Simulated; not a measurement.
**Zr_Ta in TaAlO4 (C2/m): charge-transition levels and formation energies**

Wanted: the transition levels of a substitutional impurity in TaAlO4 (C2/m), from a cell of 24 host atoms with 1 Ta taken out and 1 Zr put in.

Program: an electronic-structure code. Level of theory: place-levels on PBEsol runs: charge-transition levels and formation energies with image-charge correction and potential alignment at the atomic sites; PAW set soft_1. Results are calculated unless marked as measured.

## Step 1: The structure

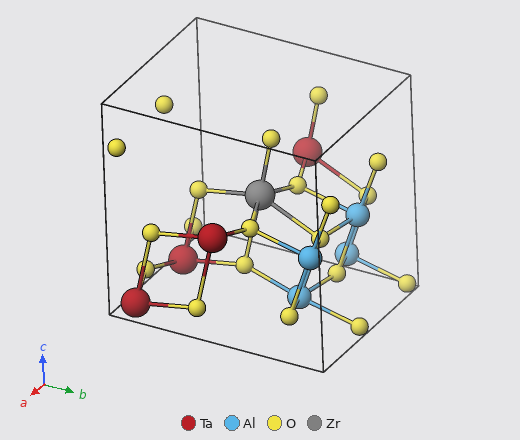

Start, viewed slightly off an axis; tantalum red, aluminium blue, oxygen yellow, zirconium grey. Bonds to atoms that aren't drawn are left out. Some periodic images of atoms are drawn too.

The cell holds 24 atoms: 3 Ta, 4 Al, 16 O and 1 Zr. Cell: a = 7.564 Å, b = 6.363 Å, c = 6.452 Å, α = 106.9°, β = 90.0°, γ = 107.3°. It derives from TaAlO4 (space group C2/m). Nearest the centre at fractional (0.553, 0.212, 0.232): Zr14 at 0.00 Å, O21 at 1.81 Å, O7 at 1.89 Å, O18 at 1.96 Å, O6 at 1.96 Å, O23 at 2.15 Å, O20 at 2.26 Å, Al15 at 3.11 Å.

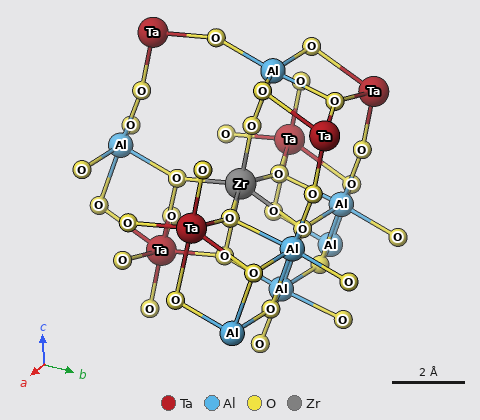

The atoms within 5 Å of the centre.

Structure file:

```xyz
24
Lattice="0.0000 -7.5642 0.0000 -6.0759 1.8910 -0.0020 1.9666 0.0000 -6.1454" Properties=species:S:1:pos:R:3 pbc="T T T"
Ta   -3.2788   -1.8910   -4.7230
Ta   -0.8305    0.0000   -1.4245
Al   -3.2815   -1.8910   -1.1048
Al   -0.8278    0.0000   -5.0427
O    -2.7873    0.0000   -4.9041
O    -1.3220   -1.8910   -1.2433
O    -5.1128   -1.8910   -0.8311
O     1.0035    0.0000   -5.3164
O    -0.6832    0.0000   -3.2272
O    -3.4262   -1.8910   -2.9203
O    -2.9077    0.0000   -0.8752
O    -1.2016   -1.8910   -5.2722
Ta   -3.2788   -5.6731   -4.7230
Zr   -0.8305   -3.7821   -1.4245
Al   -3.2815   -5.6731   -1.1048
Al   -0.8278   -3.7821   -5.0427
O    -2.7873   -3.7821   -4.9041
O    -1.3220   -5.6731   -1.2433
O    -5.1128   -5.6731   -0.8311
O     1.0035   -3.7821   -5.3164
O    -0.6832   -3.7821   -3.2272
O    -3.4262   -5.6731   -2.9203
O    -2.9077   -3.7821   -0.8752
O    -1.2016   -5.6731   -5.2722
```

Known beforehand: the electronic dielectric constant, principal values (3.66, 3.99, 4.07), and the static one, principal values (9.28, 11.28, 13.87), computed on the host (DFPT, PBEsol).

The cell's shortest repeat is 6.4 Å.

## Step 2: The runs of each charge state

Levels follow from differences of total energies between charge states, each relaxed by itself.

Each atom starts 0.05 Å or so off its site in a random direction. Forces are taken at one point at (¼, ¼, ¼). The cell holds 1 electron more than the neutral one, with a uniform background that keeps it neutral on the whole.

The sampling was tested on the host first: at the k-points planned (1x1x1 shifted 0.25 0.25 0.25) its energy lies -0.004 eV an atom from the dense-mesh value, under the bound of 0.02 eV set for this test; that bounds the host's error, not the defect's.

One state's input; the others differ in charge, spin, start and seed, and in occupations where the table says so.

Input file qm1.relax/input.yaml:

```yaml
crystal:
  lattice:
    - [0.0, -3.78208836, 0.0]
    - [-6.07592423, 1.89104418, -0.00203233]
    - [1.96657111, 0.0, -6.14543872]
  atoms:
    - { symbol: Ta, position: [0.8941555, 0.78831099, 0.76828019] }
    - { symbol: Ta, position: [0.1058445, 0.21168901, 0.23171981] }
    - { symbol: Al, position: [0.79910639, 0.59821278, 0.17957943] }
    - { symbol: Al, position: [0.20089361, 0.40178722, 0.82042057] }
    - { symbol: O, position: [0.3584822, 0.7169644, 0.79777671] }
    - { symbol: O, position: [0.6415178, 0.2830356, 0.20222329] }
    - { symbol: O, position: [0.94258383, 0.88516767, 0.13494489] }
    - { symbol: O, position: [0.05741617, 0.11483233, 0.86505511] }
    - { symbol: O, position: [0.14118854, 0.28237708, 0.52503682] }
    - { symbol: O, position: [0.85881146, 0.71762292, 0.47496318] }
    - { symbol: O, position: [0.2623031, 0.5246062, 0.14224571] }
    - { symbol: O, position: [0.7376969, 0.4753938, 0.85775429] }
  supercell: [2, 1, 1]
  defects: [{ substitution: { at: 13, symbol: Zr } }]
total_charge: -1
basis:
  ecutwfc: 420
  xc_grid: 2
hamiltonian:
  xc: pbesol
  pseudopotentials: { kind: paw, paw: { folder: soft_1 }, xc_functional: pbe }
kpoints:
  mp_grid: { grid: [1, 1, 1], shift: [0.25, 0.25, 0.25] }
scf:
  occupations: { method: fixed }
  max_iter: 60
output:
  forces: true
  charged_corrections:
    epsilon: [[3.73, 0.0, 0.13], [0.0, 4.07, 0.0], [0.13, 0.0, 3.92]]
    static_epsilon: [[10.35, 0.0, 1.0], [0.0, 13.87, 0.0], [1.0, 0.0, 10.21]]
relax:
  f_tol: 0.02
  max_steps: 80
  random_displacement: { amplitude: 0.05, seed: 9948 }
checkpoint:
  write: "../qm1.relax.run"
  compress: false
  write_wavefunctions: true
  write_every: 100000
```

The run is started by

```bash
$ dft run input.yaml --threads 4 --pin off --max-ram 15073MiB --backend cpu --events-out ev --progress --plain --runs-dir out
```

The relaxed structure is kept and the sampling changed to a 2×2×2 shifted mesh.

The run of this state that the levels use, under PBEsol:

Input file qm1.point/input.yaml:

```yaml
crystal:
  checkpoint: "../qm1.relax.run"
  host: checkpoint
total_charge: -1
basis:
  ecutwfc: 420
  xc_grid: 2
hamiltonian:
  xc: pbesol
  pseudopotentials: { kind: paw, paw: { folder: soft_1 }, xc_functional: pbe }
kpoints:
  mp_grid: { grid: [2, 2, 2], shift: [0.5, 0.5, 0.5] }
scf:
  occupations: { method: fermi_dirac, width: 0.01 }
  max_iter: 60
output:
  forces: true
  eigenvalues: true
  charged_corrections:
    epsilon: [[3.73, 0.0, 0.13], [0.0, 4.07, 0.0], [0.13, 0.0, 3.92]]
    static_epsilon: [[10.35, 0.0, 1.0], [0.0, 13.87, 0.0], [1.0, 0.0, 10.21]]
    defect_position: [0.552922, 0.211689, 0.23172]
  eigenstates: { localisation: true }
  populations: true
  band_densities: [{ bands: [v1, v1] }, { bands: [c1, c1] }]
  write_density: true
  write_potential: true
  volumetric_format: npy
  elf: true
checkpoint:
  read: "../qm1.relax.run"
  write: "../qm1.point.run"
  compress: false
  write_wavefunctions: false
  write_every: 100000
```

Relaxations under PBEsol at one point at (¼, ¼, ¼); times on 4 threads of Arm Neoverse V1, shared host:

```csv
charge,moment (μB),occupations,outcome,steps,largest displacement against the far atoms (Å),time
−1,0,fixed,converged,7,0.10,10 s
0,1,fixed,converged,10,0.14,33 s
```

Single points under PBEsol at a 2×2×2 shifted mesh; times on 4 threads of Arm Neoverse V1, shared host:

```csv
charge,moment (μB),occupations,outcome,time
−1,0,fermi-dirac,converged,8.4 s
0,1,fermi-dirac,converged,22 s
```

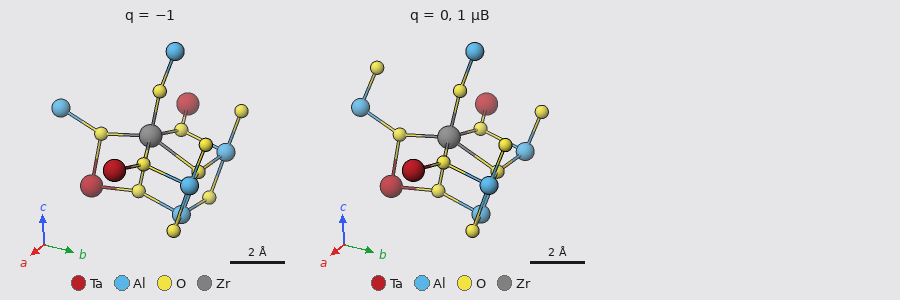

The structures near the centre after relaxation with PBEsol, by charge.

Distances (Å) from Zr14 to the nearest atoms after relaxation with PBEsol:

```csv
charge,moment (μB),1.,2.,3.,4.,5.,6.
−1,0,O 1.87,O 1.98,O 2.04,O 2.04,O 2.24,O 2.33
0,1,O 1.93,O 1.98,O 2.02,O 2.02,O 2.23,O 2.25
```

## Step 3: place-levels, PBEsol, a 2×2×2 shifted mesh

A charged cell interacts with its images and the background, and its potential has another zero than the host's. place-levels removes the first by a point-charge model, screened by the static dielectric constant since the ions have relaxed around the charge, and the second by comparing potentials at atoms far from the defect.

The host is a run of the defect-free crystal in the same cutoffs, grids and k-points, so that basis and sampling errors cancel in part in the differences. The host is run in a cell of 12 atoms on a matching mesh. Its band edges are searched through the zone by a band path, so the gap is smaller than, or equal to, that on the mesh. Chemical potentials are energies per atom of Ta (bcc) and Zr (hcp), run with the same functional and cutoff.

Input file levels.point.yaml:

```yaml
host:
  run: host.point.run
states: [qm1.point.run, q0_M1.point.run]
geometry_from:
  qm1.point.run: qm1.relax.run
  q0_M1.point.run: q0_M1.relax.run
  host.point.run: host.relax.run
chemical_potentials:
  Ta:
    energy: -9807.402848
    dataset: "<sha256 of the dataset>"
  Zr:
    energy: -4128.657741
    dataset: "<sha256 of the dataset>"
epsilon:
  - [3.73, 0.0, 0.13]
  - [0.0, 4.07, 0.0]
  - [0.13, 0.0, 3.92]
static_epsilon:
  - [10.35, 0.0, 1.0]
  - [0.0, 13.87, 0.0]
  - [1.0, 0.0, 10.21]
vertical:
  - { from: qm1.point.run, to: qm1.point_neutral.run }
```

The run is started by

```bash
$ dft place-levels levels.point.yaml -- --threads 4 --pin off --max-ram 15073MiB
```

Numbers of over 12 decimals in the logs are rounded to 6 here.

The program printed:

```text
[... repeated set-up lines and file paths are left out, and long positions are rounded to six places ...]
(0/-1) 0.275 eV above the valence edge, 3.841 eV under the conduction edge
formation energy of charge 0: +1.635 eV with the Fermi level at the valence edge
formation energy of charge -1: +1.910 eV with the Fermi level at the valence edge
vertical -1 to 0: no energy, since no alignment is typed
  the change from vertical[0].from (qm1.point.run) to vertical[0].to (qm1.point_neutral.run): by its potential at epsilon [[3.73, 0, 0.13], [0, 4.07, 0], [0.13, 0, 3.92]] it stands at 0.522 0.379 0.357, with an rms radius of about 3.4 Å (1.9 1.4 2.5 Å across [...]
  edges by pbesol, gap 4.116 eV; the host is sampled to repeats of 15.26 Å
  the defect's cells are sampled to repeats of 15.26 Å, like sampling
  charge 0: +0.000 eV for its dipole among its images, +0.000 omitted
  charge -1: -44645.2635 eV with its correction of +0.208 eV, at epsilon [[10.35, 0, 1], [0, 13.87, 0], [1, 0, 10.21]], aligned at sites: +0.0690 eV, mean over 15 atomic sites at or beyond 3.18 Å from the host's site at [0.5542, 0.2120, 0.2313] by the defect [...]
  of states[1] (q0_M1.point.run): its alignment with the host at atomic sites is doubtful: the mean over the far sites moves by -0.0622 eV from their farther parts to their nearer, more than 0.05 eV. [...]
  of states[0] (qm1.point.run): it parts from the run at its places by a charge that spreads by about 2.5 Å along one vector (1.1 Å or more is wide), by its potential at epsilon [[3.73, 0, 0.13], [0, 4.07, 0], [0.13, 0, 3.92]], taken for that of held ions [...]
  of vertical[0].from (qm1.point.run): its displacements don't fall off away from the defect: farther atoms stand 0.025 Å off the host's places. [...]
  vertical[0].to (qm1.point_neutral.run): levels filled in part (TS 0.004 eV): its energy is of no whole electron's
  of vertical[0].to (qm1.point_neutral.run): its displacements don't fall off away from the defect: farther atoms stand 0.025 Å off the host's places. [...]
```

Wall time 0.15 s (4 threads of Arm Neoverse V1, shared host).

Under PBEsol the gap is 4.12 eV, (0/−1) 0.28 eV.

Levels between the charges placed, in eV above the valence top:

```csv
,gap (eV),(0/−1)
PBEsol,4.12,0.28
```

Corrections by state:

```csv
charge,moment (μB),image terms and alignment (eV),band filling (eV),ε used,"over the lowest of its charge, as the program ranks them, band filling apart (eV)"
0,1.0,0.000,-,-,0.000
−1,0.0,0.208,-,"principal values (9.28, 11.28, 13.87)",0.000
```

The charged structures listed were also run neutral, and place-levels reads from each pair, by the potential or the spins, how wide the charge is by which they differ; that can be the carrier of either run.

```csv
charge,rms radius (Å),spread where it is widest against the cell (Å),wide from (Å),reading
−1,3.4,2.50,1.06,wide
```

The neutral runs of these pairs need not share the spin of the lowest neutral state, and very wide values only mean spread over the cell.

From the program's caveats on the states, each cut to its opening words:

- charge 0 (1 μB): its alignment with the host at atomic sites is doubtful: the mean over the far sites moves by -0.0622 eV from their farther parts to their nearer, more than [...]
- charge −1: it parts from the run at its places by a charge that spreads by about 2.5 Å along one vector (1.1 Å or more is wide), by its potential at epsilon [[3.73, 0, [...]
- charge −1: its alignment with the host at atomic sites is doubtful: the mean over the far sites moves by +0.0638 eV from their farther parts to their nearer, more than [...]
- charge −1: its displacements don't fall off away from the defect: farther atoms stand 0.025 Å off the host's places

Chemical potentials of the elements' reference phases, run alike. Formation energy by charge state (elemental references; gap 4.12 eV):

```csv
charge,at valence top (eV),at conduction bottom (eV),correction included (eV)
0,1.64,1.64,0.00
−1,1.91,-2.21,0.21
```

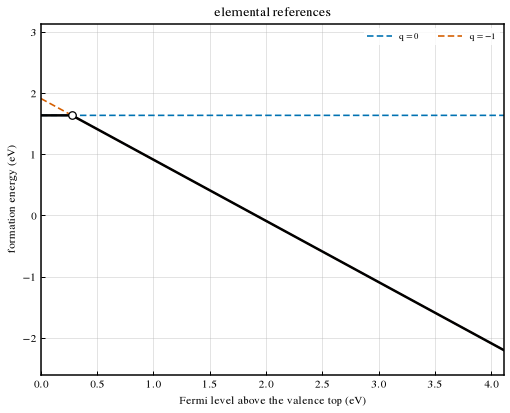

Formation energy against Fermi level; the thick line follows the lowest charge state and circles mark the transition levels.

The charge transition levels (eV, zero at the valence-band top of the host):

```csv
,conduction bottom,valence top
Zr_Ta,4.12,0.00
```

```csv
,level,energy (eV)
Zr_Ta,(0/−1),0.28
```

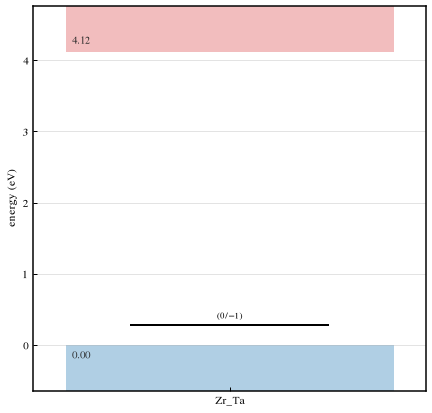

Charge transition levels. Shaded: valence and conduction bands.

## Step 4: Effect of the sampling

The relaxations' own energies give the levels at their sampling, for comparison.

Input file levels.relax_mesh.yaml:

```yaml
host:
  run: host.relax.run
states: [qm1.relax.run, q0_M1.relax.run]
chemical_potentials:
  Ta:
    energy: -9807.402848
    dataset: "<sha256 of the dataset>"
  Zr:
    energy: -4128.657741
    dataset: "<sha256 of the dataset>"
```

The run is started by

```bash
$ dft place-levels levels.relax_mesh.yaml -- --threads 4 --pin off --max-ram 15073MiB
```

The program printed:

```text
(0/-1) 0.270 eV above the valence edge, 3.851 eV under the conduction edge
formation energy of charge 0: +1.652 eV with the Fermi level at the valence edge
formation energy of charge -1: +1.922 eV with the Fermi level at the valence edge
  edges by pbesol, gap 4.122 eV; the host is sampled to repeats of 9.94 Å
[... the lines on each state left out ...]
```

Run time: 0.06 s. Hardware: 4 threads.

Levels between neighbouring charges, in eV above the valence top:

```csv
,gap (eV),(0/−1)
"one point at (¼, ¼, ¼)",4.12,0.27
a 2×2×2 shifted mesh,4.12,0.28
```

Going from one point at (¼, ¼, ¼) to a 2×2×2 shifted mesh moves the levels that carry no band-filling term by up to 0.00 eV and formation energies against the elements by up to 0.02 eV.

## Step 5: Placing the levels, PBEsol, cutoff 200

The energy is taken again at a 2×2×2 shifted mesh, on the same structure.

Input file qm1.s0/input.yaml:

```yaml
crystal:
  checkpoint: "../qm1.relax.run"
  host: checkpoint
total_charge: -1
basis:
  ecutwfc: 200
  xc_grid: 2
hamiltonian:
  xc: pbesol
  pseudopotentials: { kind: paw, paw: { folder: soft_1 }, xc_functional: pbe }
kpoints:
  mp_grid: { grid: [2, 2, 2], shift: [0.5, 0.5, 0.5] }
scf:
  occupations: { method: fermi_dirac, width: 0.01 }
  max_iter: 60
output:
  forces: true
  eigenvalues: true
  charged_corrections:
    epsilon: [[3.73, 0.0, 0.13], [0.0, 4.07, 0.0], [0.13, 0.0, 3.92]]
    static_epsilon: [[10.35, 0.0, 1.0], [0.0, 13.87, 0.0], [1.0, 0.0, 10.21]]
    defect_position: [0.552922, 0.211689, 0.23172]
checkpoint:
  write: "../qm1.s0.run"
  compress: false
  write_wavefunctions: false
  write_every: 100000
```

Wall time 3.1 s (4 threads); peak memory 0.52 GiB; 11 s of CPU time.

Input file levels.s0.yaml:

```yaml
host:
  run: host.s0.run
states: [qm1.s0.run, q0_M1.s0.run]
geometry_from:
  qm1.s0.run: qm1.relax.run
  q0_M1.s0.run: q0_M1.relax.run
  host.s0.run: host.relax.run
```

The run is started by

```bash
$ dft place-levels levels.s0.yaml -- --threads 4 --pin off --max-ram 15073MiB
```

The program printed:

```text
(0/-1) 0.335 eV above the valence edge, 3.752 eV under the conduction edge
  edges by pbesol, gap 4.087 eV; the host is sampled to repeats of 15.26 Å
[... the lines on each state left out ...]
```

Run time: 0.1 s. Hardware: 4 threads.

Under PBEsol the gap is 4.09 eV, (0/−1) 0.34 eV.

## Step 6: Placing the levels, PBEsol, cutoff 250

qm1.s1/input.yaml, as its differences from qm1.s0/input.yaml of step 5:

```diff
@@ -5,3 +5,3 @@
 basis:
-  ecutwfc: 200
+  ecutwfc: 250
   xc_grid: 2
@@ -23,3 +23,3 @@
 checkpoint:
-  write: "../qm1.s0.run"
+  write: "../qm1.s1.run"
   compress: false
```

Run time: 3.9 s. Hardware: 4 threads; peak memory 0.58 GiB; 14 s of CPU time.

Input file levels.s1.yaml:

```yaml
host:
  run: host.s1.run
states: [qm1.s1.run, q0_M1.s1.run]
geometry_from:
  qm1.s1.run: qm1.relax.run
  q0_M1.s1.run: q0_M1.relax.run
  host.s1.run: host.relax.run
```

The run is started by

```bash
$ dft place-levels levels.s1.yaml -- --threads 4 --pin off --max-ram 15073MiB
```

The program printed:

```text
(0/-1) 0.238 eV above the valence edge, 3.881 eV under the conduction edge
  edges by pbesol, gap 4.119 eV; the host is sampled to repeats of 15.26 Å
[... the lines on each state left out ...]
```

The job ended after 0.11 s (4 threads).

Under PBEsol the gap is 4.12 eV, (0/−1) 0.24 eV; the stage before (PBEsol) gave a gap of 4.09 eV and levels within 0.10 eV of these.

## Step 7: Placing the levels, PBEsol, cutoff 380

qm1.s2/input.yaml, as its differences from qm1.s1/input.yaml of step 6:

```diff
@@ -5,3 +5,3 @@
 basis:
-  ecutwfc: 250
+  ecutwfc: 380
   xc_grid: 2
@@ -23,3 +23,3 @@
 checkpoint:
-  write: "../qm1.s1.run"
+  write: "../qm1.s2.run"
   compress: false
```

The job ended after 6.2 s (4 threads; peak memory 0.8 GiB).

Input file levels.s2.yaml:

```yaml
host:
  run: host.s2.run
states: [qm1.s2.run, q0_M1.s2.run]
geometry_from:
  qm1.s2.run: qm1.relax.run
  q0_M1.s2.run: q0_M1.relax.run
  host.s2.run: host.relax.run
```

The run is started by

```bash
$ dft place-levels levels.s2.yaml -- --threads 4 --pin off --max-ram 15073MiB
```

The program printed:

```text
(0/-1) 0.274 eV above the valence edge, 3.842 eV under the conduction edge
  edges by pbesol, gap 4.116 eV; the host is sampled to repeats of 15.26 Å
[... the lines on each state left out ...]
```

Run time: 0.1 s. Hardware: 4 threads.

Under PBEsol the gap is 4.12 eV, (0/−1) 0.27 eV; the stage before (PBEsol) gave a gap of 4.12 eV and levels within 0.04 eV of these.

[end of part 1 of 2]

[Logs are printed without paths, hosts, clocks, repeated set-up lines and the standing remarks that a program may print on its own settings, such as how far it seeks lower states.]

[Hosts, paths, dates, database ids (printed as entryN), source tags and the programs' standing remarks are cut or masked in the printed files.]

[Where a table of states has a column of steps, it counts the stored structures, which are thinned; the runs took as many ionic steps or more.]

[A defect's name tells the site on which it was built; relaxed atoms can leave that site.]

[For some hosts the program warned that the k-mesh of the response run may be too coarse for force constants and the static dielectric constant; such warnings are not shown here.]
